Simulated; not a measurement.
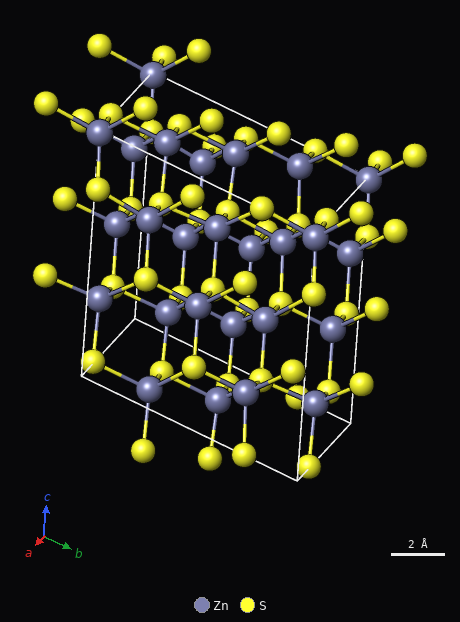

Figure 1. The structure as given in the input (ball-and-stick view of the cell of the calculation, seen slightly off an axis; bonded neighbours outside the cell are drawn too). Near neighbours in the crystal (not all of them lie inside the picture): Zn has 4 S at 2.16 to 2.52 Å; S has 4 Zn at 2.16 to 2.52 Å.

## Geometry relaxation, with input and output: ZnS (part 1 of 3)

ZnS (P1, 32 atoms in the cell), computed with DFT PBE, scalar-relativistic, plane waves, PAW, no spin polarisation.

The structure derives from a Materials Project entry. It belongs to a series of runs on one base structure; here: the perfect supercell shaken and relaxed.

### The input
```yaml
crystal:
  lattice:
    - [5.4423574058, 5.4423574058, -5.4423574058]
    - [-5.4423574058, -5.4423574058, -5.4423574058]
    - [-5.4423574058, 5.4423574058, 5.4423574058]
  atoms:
    - { symbol: Zn, position: [0.2469038122, 0.4984976851, 0.2456474893] }
    - { symbol: Zn, position: [0.5080599148, 0.259585613, 0.2530276472] }
    - { symbol: Zn, position: [0.7504716748, 0.00100341, 0.2559758113] }
    - { symbol: Zn, position: [0.750087894, 0.5053829184, 0.7565408542] }
    - { symbol: Zn, position: [-0.0035566893, 0.4997218235, 0.4962514684] }
    - { symbol: Zn, position: [0.2505092753, 0.2565229715, 0.4977826983] }
    - { symbol: Zn, position: [0.500698221, 0.0007265214, 0.4992523213] }
    - { symbol: Zn, position: [0.7481719831, 0.7499178669, 0.487978897] }
    - { symbol: Zn, position: [0.9900587706, 0.7393886993, 0.2450568618] }
    - { symbol: Zn, position: [0.4987159916, 0.5091360742, 0.0015493594] }
    - { symbol: Zn, position: [0.7490233277, 0.2539578239, -0.0045168672] }
    - { symbol: Zn, position: [-4.96686e-05, 0.25361935, 0.7406059] }
    - { symbol: Zn, position: [0.2462046807, 0.9968691563, 0.7449337861] }
    - { symbol: Zn, position: [0.4933768668, 0.7479499753, 0.7435558286] }
    - { symbol: Zn, position: [0.0033043274, 0.0039809906, -0.0107652156] }
    - { symbol: Zn, position: [0.2467496265, 0.7441333281, -0.0083541213] }
    - { symbol: S, position: [0.2480448504, 0.4939915753, -0.0026362917] }
    - { symbol: S, position: [0.492820663, 0.2467149199, 0.0005621209] }
    - { symbol: S, position: [0.7439086436, -0.0092944736, -0.0054769933] }
    - { symbol: S, position: [0.7460356994, 0.5045057234, 0.5065273629] }
    - { symbol: S, position: [0.0054248732, 0.5021172977, 0.2506231462] }
    - { symbol: S, position: [0.2525805908, 0.2563589376, 0.2535874418] }
    - { symbol: S, position: [0.494718568, -5.24117e-05, 0.2437932632] }
    - { symbol: S, position: [0.7433686238, 0.7487362637, 0.2418411417] }
    - { symbol: S, position: [-0.0008588975, 0.7537446107, 0.0009169821] }
    - { symbol: S, position: [0.4955072423, 0.4907168004, 0.7563877063] }
    - { symbol: S, position: [0.7499019847, 0.2455112131, 0.7430443767] }
    - { symbol: S, position: [0.0010785036, 0.2575672353, 0.5023540463] }
    - { symbol: S, position: [0.2550637505, 0.001501422, 0.5046964141] }
    - { symbol: S, position: [0.5030661434, 0.7593886553, 0.5002401532] }
    - { symbol: S, position: [0.0072927935, 0.0158254408, 0.7651063127] }
    - { symbol: S, position: [0.2478817246, 0.7569904838, 0.757518384] }
basis:
  ecutwfc: 420
  xc_grid: 2
kpoints:
  mp_grid: { grid: [2, 2, 2], shift: [0.5, 0.5, 0.5] }
hamiltonian:
  xc: pbe
scf:
  occupations: { method: gaussian, width: 0.02 }
output:
  forces: true
  stress: false
  eigenvalues: true
relax:
  adjacent_minimum: "off"
  f_tol: 0.03
  max_steps: 25
```

Launched with:
```bash
dft run input.yaml --threads 8 --pin off --max-ram 16384MiB --backend cpu --events-out ev --progress --plain --runs-dir out
```

### Log
```
Engine: dft, aarch64-unknown-linux-gnu
Pseudopotentials: kind: paw
Pseudopotential: Zn, paw, valence charge 12, recommended cutoff 420 eV (normal), Zn.paw
Pseudopotential: S, paw, valence charge 6, recommended cutoff 420 eV (normal), S.paw
Functional definition: PBE
  parameter kappa = 0.804
  parameter beta = 0.06672455060314922
  exchange = pbe_x(kappa = kappa, mu = beta*pi^2/3)
  correlation = pbe_c(beta = beta)
Crystal: 32 atoms, lattice volume = 644.794 Å³
Basis set: ecut = 420 eV, 12623 PW (Γ), exchange–correlation on 128×128×128 points (8 copies of the dense FFT grid, shifted against one another)
Bands: 176, of which v1, the nominal top of the filled ones, is band 144 counted from 1 (143 counted from 0)
Symmetry: 1 space group operations
Space group: P1 (ITA 1), of the structure as read, at distance tolerance 8.6e-5 Å
k-points: 4 of 8 (time reversal used)
Non-local potential: Zn, projectors of the file, l = 0: 2, l = 1: 2, l = 2: 3, l = 3: 1
Non-local potential: S, projectors of the file, l = 0: 2, l = 1: 2, l = 2: 2
PAW form: soft (Blöchl's): semilocal exchange-correlation on the pseudo side does not see the compensation charge
PAW one-centre angular grid: Zn, 590 points (default); XC on 64 Gauss nodes
PAW one-centre angular grid: S, 110 points (default); XC on 64 Gauss nodes
Initial density: superposition of atomic densities (neutral atoms: chi_scale 0, normalization atom), corrected by the library's trained network
Initial wavefunctions: pseudopotential atomic-orbital guess
Functional: x = pbe(κ = 0.804, μ = 0.2195149727645171), c = pbe(β = 0.06672455060314922)
SCF iter   1: F=—  HF=-67563.021753 eV  |F-HF|=—  |Δ(HF+E_count)|=         —  Δρ=7.35e-4  dr2=5.35e-3  ethr=1.77e-3  ⟨swp⟩=6.0  Hψ=2928  notcnv=0  defer=43
preconditioner: auto → Resta (q_TF=auto, 2.385 Å⁻¹)  ε∞=6.5  [insulator: Δε(μ)=3.464 eV  Ē_g=10.536 eV  σ=0.020 eV  W_gap=1.00  n_scr=140 (ndim 8)  ℏωp=24.8 eV  f_vac=0.031  D(μ)=0.00/eV (n_scr^D=0)  ε∞_Penn≈6.5]
SCF iter   2: F=—  HF=-67563.022646 eV  |F-HF|=—  |Δ(HF+E_count)|=   8.93e-4  Δρ=4.41e-4  dr2=1.45e-3  ethr=1.86e-6  ⟨swp⟩=3.0  Hψ=1484  notcnv=0  defer=70
SCF iter   3: F=—  HF=-67563.023204 eV  |F-HF|=—  |Δ(HF+E_count)|=   5.58e-4  Δρ=2.62e-4  dr2=2.41e-4  ethr=5.03e-7  ⟨swp⟩=2.0  Hψ=1176  notcnv=0  defer=70
SCF iter   4: F=—  HF=-67563.023062 eV  |F-HF|=—  |Δ(HF+E_count)|=   1.42e-4  Δρ=7.07e-5  dr2=3.31e-5  ethr=8.37e-8  ⟨swp⟩=2.0  Hψ=1119  notcnv=0  defer=70
iter 5 did not close the SCF: its close was put off for the readings that it lacked (scf_convergence_deferred on its scf_iter line)
SCF iter   5: F=-67563.023081 eV  HF=-67563.023078 eV  |F-HF|=2.75e-6  |Δ(HF+E_count)|=   1.59e-5  Δρ=2.43e-5  dr2=7.94e-6  ethr=1.15e-8  ⟨swp⟩=2.0  Hψ=1176  notcnv=0  defer=70
SCF iter   6: F=-67563.023083 eV  HF=-67563.023082 eV  |F-HF|=7.24e-7  |Δ(HF+E_count)|=   4.34e-6  Δρ=8.60e-6  dr2=5.88e-7  ethr=2.76e-9  ⟨swp⟩=9.8  Hψ=3249  notcnv=0
SCF 1 converged in 6 iterations: F = -67563.023083 eV  dr2 = 5.88e-7
  greatest PAW one-centre occupation: 0.984 electrons in one spin orbital (limit 2), on the Zn atom at site 7 (counted from 0), in its partial waves of l = 2
relax step   1: F+E_penalty+E_count = -67563.02308291 eV  Δ(F+E_penalty+E_count) = +0.000e0 eV  max|allowed force component| = 1.541e0 eV/Å  Δτ_max = 0.0000 Å  (6 SCF iters, dr2 threshold 2.25e-5 eV, accepted)
Initial density: handed on by an earlier stage of this run
Initial wavefunctions: those handed on with the density
iter 1 solved again at ethr=2.14e-5 eV; its pass at ethr=3.10e-3 eV (dr2=6.17e-2 eV) is discarded
SCF iter   1: F=—  HF=-67563.594363 eV  |F-HF|=—  |Δ(HF+E_count)|=         —  Δρ=4.48e-3  dr2=6.29e-2  ethr=2.14e-5  ⟨swp⟩=2.8  Hψ=2643  notcnv=0  defer=97
preconditioner: auto → Resta (q_TF=auto, 2.385 Å⁻¹)  ε∞=6.5  [insulator: Δε(μ)=3.561 eV  Ē_g=10.548 eV  σ=0.020 eV  W_gap=1.00  n_scr=140 (ndim 8)  ℏωp=24.8 eV  f_vac=0.030  D(μ)=0.00/eV (n_scr^D=0)  ε∞_Penn≈6.5]
SCF iter   2: F=—  HF=-67563.583873 eV  |F-HF|=—  |Δ(HF+E_count)|=   1.05e-2  Δρ=2.36e-3  dr2=1.88e-2  ethr=2.14e-5  ⟨swp⟩=3.0  Hψ=1147  notcnv=0  defer=97
SCF iter   3: F=—  HF=-67563.583061 eV  |F-HF|=—  |Δ(HF+E_count)|=   8.12e-4  Δρ=8.25e-4  dr2=2.92e-3  ethr=6.54e-6  ⟨swp⟩=2.0  Hψ=1150  notcnv=0  defer=97
SCF iter   4: F=—  HF=-67563.581636 eV  |F-HF|=—  |Δ(HF+E_count)|=   1.42e-3  Δρ=2.54e-4  dr2=5.30e-4  ethr=1.01e-6  ⟨swp⟩=2.0  Hψ=1144  notcnv=0  defer=97
SCF iter   5: F=-67563.581604 eV  HF=-67563.581599 eV  |F-HF|=5.34e-6  |Δ(HF+E_count)|=   3.73e-5  Δρ=6.38e-5  dr2=4.67e-5  ethr=3.47e-8  ⟨swp⟩=9.5  Hψ=3346  notcnv=0
SCF 2 converged in 5 iterations: F = -67563.581604 eV  dr2 = 4.67e-5
relax step   2: F+E_penalty+E_count = -67563.58160440 eV  Δ(F+E_penalty+E_count) = -5.585e-1 eV  max|allowed force component| = 5.673e-1 eV/Å  Δτ_max = 0.1161 Å  (5 SCF iters, dr2 threshold 1.00e-4 eV, accepted)
SCF iter   1: F=—  HF=-67563.787274 eV  |F-HF|=—  |Δ(HF+E_count)|=         —  Δρ=4.36e-3  dr2=7.43e-2  ethr=1.26e-4  ⟨swp⟩=4.2  Hψ=1831  notcnv=0  defer=97
preconditioner: auto → Resta (q_TF=auto, 2.385 Å⁻¹)  ε∞=6.5  [insulator: Δε(μ)=3.589 eV  Ē_g=10.549 eV  σ=0.020 eV  W_gap=1.00  n_scr=140 (ndim 8)  ℏωp=24.8 eV  f_vac=0.030  D(μ)=0.00/eV (n_scr^D=0)  ε∞_Penn≈6.5]
SCF iter   2: F=—  HF=-67563.766513 eV  |F-HF|=—  |Δ(HF+E_count)|=   2.08e-2  Δρ=2.06e-3  dr2=1.64e-2  ethr=2.58e-5  ⟨swp⟩=2.2  Hψ=1166  notcnv=0  defer=97
SCF iter   3: F=—  HF=-67563.763752 eV  |F-HF|=—  |Δ(HF+E_count)|=   2.76e-3  Δρ=7.38e-4  dr2=2.51e-3  ethr=5.70e-6  ⟨swp⟩=2.0  Hψ=1150  notcnv=0  defer=97
SCF iter   4: F=—  HF=-67563.762776 eV  |F-HF|=—  |Δ(HF+E_count)|=   9.76e-4  Δρ=2.50e-4  dr2=6.42e-4  ethr=8.71e-7  ⟨swp⟩=2.0  Hψ=1119  notcnv=0  defer=97
SCF iter   5: F=—  HF=-67563.762807 eV  |F-HF|=—  |Δ(HF+E_count)|=   3.09e-5  Δρ=7.00e-5  dr2=5.86e-5  ethr=2.23e-7  ⟨swp⟩=2.5  Hψ=1024  notcnv=0  defer=97
SCF iter   6: F=-67563.762821 eV  HF=-67563.762822 eV  |F-HF|=1.49e-6  |Δ(HF+E_count)|=   1.53e-5  Δρ=2.88e-5  dr2=6.07e-6  ethr=6.98e-9  ⟨swp⟩=11.0  Hψ=3362  notcnv=0
SCF 3 converged in 6 iterations: F = -67563.762821 eV  dr2 = 6.07e-6
  greatest PAW one-centre occupation: 0.983 electrons in one spin orbital (limit 2), on the Zn atom at site 14 (counted from 0), in its partial waves of l = 2
relax step   3: F+E_penalty+E_count = -67563.76282069 eV  Δ(F+E_penalty+E_count) = -1.812e-1 eV  max|allowed force component| = 1.581e-2 eV/Å  Δτ_max = 0.1094 Å  (6 SCF iters, dr2 threshold 2.01e-5 eV, accepted)
iter 1 solved again at ethr=2.09e-9 eV; its pass at ethr=3.10e-3 eV (dr2=6.03e-6 eV) is discarded
SCF iter   1: F=—  HF=-67563.763387 eV  |F-HF|=—  |Δ(HF+E_count)|=         —  Δρ=2.86e-5  dr2=6.03e-6  ethr=2.09e-9  ⟨swp⟩=1.0  Hψ=1656  notcnv=0
preconditioner: auto → Resta (q_TF=auto, 2.385 Å⁻¹)  ε∞=6.5  [insulator: Δε(μ)=3.588 eV  Ē_g=10.540 eV  σ=0.020 eV  W_gap=1.00  n_scr=140 (ndim 8)  ℏωp=24.8 eV  f_vac=0.030  D(μ)=0.00/eV (n_scr^D=0)  ε∞_Penn≈6.5]
SCF iter   2: F=—  HF=-67563.762823 eV  |F-HF|=—  |Δ(HF+E_count)|=   5.64e-4  Δρ=1.57e-5  dr2=2.59e-6  ethr=2.09e-9  ⟨swp⟩=2.0  Hψ=1119  notcnv=0
SCF iter   3: F=—  HF=-67563.762823 eV  |F-HF|=—  |Δ(HF+E_count)|=   6.55e-7  Δρ=1.02e-5  dr2=1.34e-6  ethr=9.01e-10  ⟨swp⟩=2.0  Hψ=927  notcnv=0
SCF iter   4: F=-67563.762824 eV  HF=-67563.762824 eV  |F-HF|=2.37e-8  |Δ(HF+E_count)|=   1.07e-6  Δρ=2.27e-6  dr2=6.74e-8  ethr=3.47e-11  ⟨swp⟩=3.8  Hψ=2982  notcnv=0
SCF 4 converged in 4 iterations: F = -67563.762824 eV  dr2 = 6.74e-8
relax step   4: F+E_penalty+E_count = -67563.76282445 eV  Δ(F+E_penalty+E_count) = -3.758e-6 eV  max|allowed force component| = 1.553e-2 eV/Å  Δτ_max = 0.0000 Å  (4 SCF iters, accepted)
```

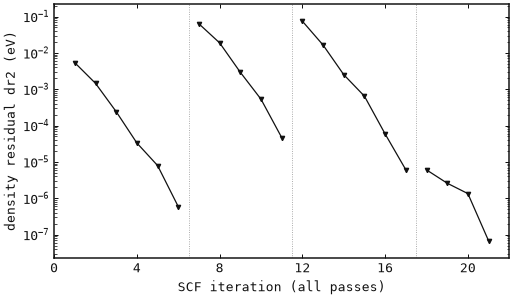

Figure 2. Convergence of the self-consistent field: density residual dr2 against the SCF iteration. The dotted lines part the SCF passes of the relaxation: geometry steps, rejected trials and re-solves on a re-selected basis. The passes take 6, 5, 6 and 4 iterations.

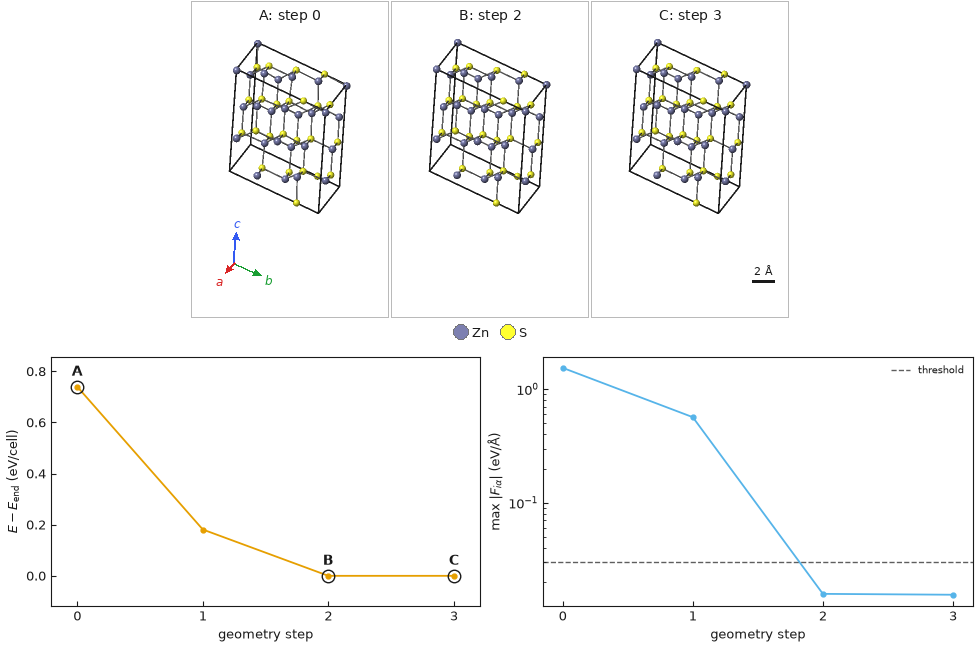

Figure 3. Frames of the relaxation (ball-and-stick view of the cell of the calculation, seen slightly off an axis) above the curves, on which the letters mark them (the first geometry is step 0 here and step 1 in the log).

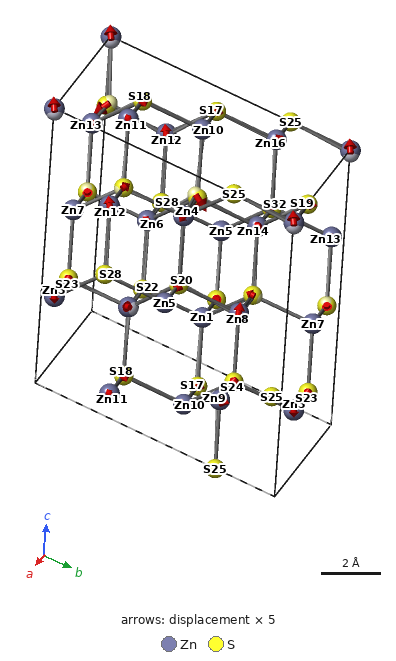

Figure 4. Start (faint) and end (solid) with the displacements as red arrows, magnified 5 times (ball-and-stick view of the cell of the calculation, seen slightly off an axis). The largest moves, 0.14 Å, are those of S26 and S31. By element the largest moves are S 0.14 Å, Zn 0.11 Å. The lattice vectors keep their values. Among the contacts that change: Zn15–S31 2.164 → 2.353 Å, Zn8–S31 2.524 → 2.358 Å, Zn14–S26 2.474 → 2.357 Å, Zn10–S26 2.248 → 2.356 Å. Among the angles that change: Zn12–S31–Zn15 116.3° → 109.5°, Zn8–S31–Zn13 102.8° → 109.5°, Zn6–S26–Zn10 115.9° → 109.5°. The space group (tolerance 0.01 Å) goes from P1 (No. 1) to F-43m (No. 216). The energy falls by 0.740 eV per cell of the calculation in 3 geometry steps. The largest force component goes from 1.5 to 0.016 eV/Å. (Atoms are counted from 1 in the order of the input.)

Timing: the PBE relaxation behind this (32 atoms in its input) took 50 s on 8 threads of Arm Neoverse V1, with a peak memory of 2.3 GiB. The host was shared, so the time is rough. The program was a development build.
